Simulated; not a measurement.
# Heat capacity of LaPd₂Ge₂ from its phonons

LaPd₂Ge₂ in the tetragonal space group I4/mmm, a = 4.336 Å and c = 10.082 Å. The phonons behind the curve were computed with PBEsol from force constants that density-functional perturbation theory gave on 4 × 4 × 4 wavevectors, at the computed lattice constants.

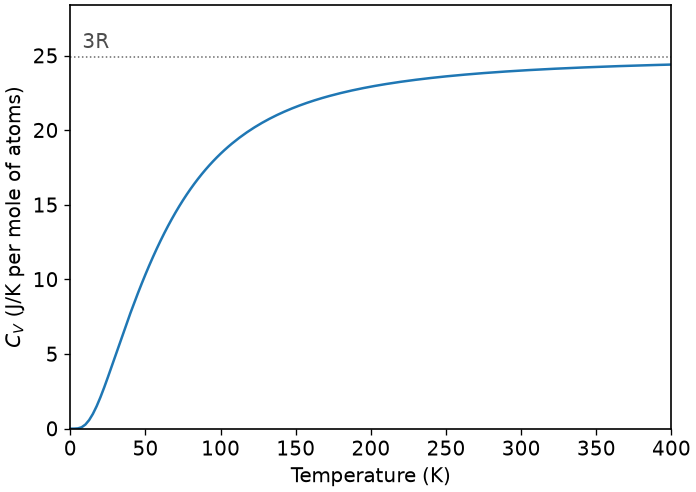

At 300 K the heat capacity is 24.0 J/K per mole of atoms, 96 % of the classical 3R = 24.9. It passes half of the classical value at 59 K. The highest phonon frequency is 238 cm⁻¹, which corresponds to 342 K: far below that temperature the stiffest modes are hardly excited. All of this is harmonic, at constant volume.

Measured cost: 34 s on 1 × NVIDIA GB200 with 16 threads of Arm Neoverse V2, shared host (DFPT phonons, PBEsol, LaGe2Pd2, 5 atoms, k-mesh 12×12×12, cutoff 420 eV, q-mesh 4×4×4).
